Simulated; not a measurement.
# Structure of CrAgSe₂

CrAgSe₂, trigonal, space group R3m (No. 160), a = 3.755 Å and c = 21.078 Å. The picture shows the structure after relaxing cell and atoms with PBE.

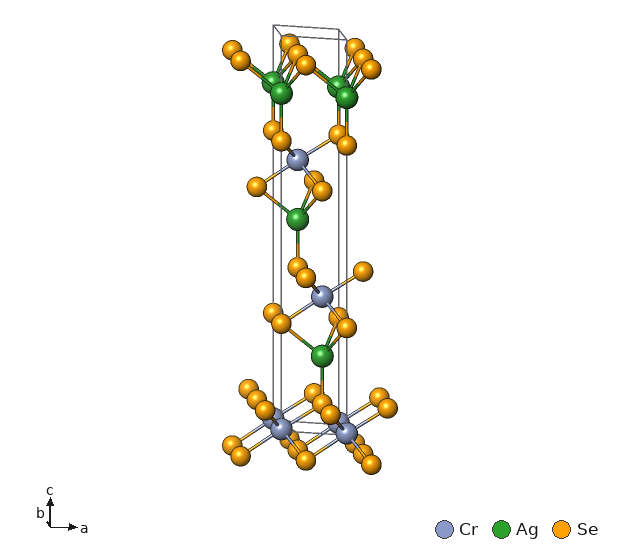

The frame is the conventional cell. Atoms beyond the cell are drawn where they complete the neighbours of those inside.

## Questions

1. How many Se atoms surround each Cr, and how are they arranged?
2. How many Se atoms surround each Ag, and how far away?

## Answers

1. Six Se, at the corners of an octahedron, 2.53–2.58 Å away.
2. Four Se, one at 2.55 Å and three at 2.80 Å.

Cost of the run (cell relaxation, PBE, spin-polarised, CrAgSe2, 8 atoms, k-mesh 6×6×6, cutoff 420 eV): 2.5 min of wall time on 4 threads of Arm Neoverse V1, shared host.
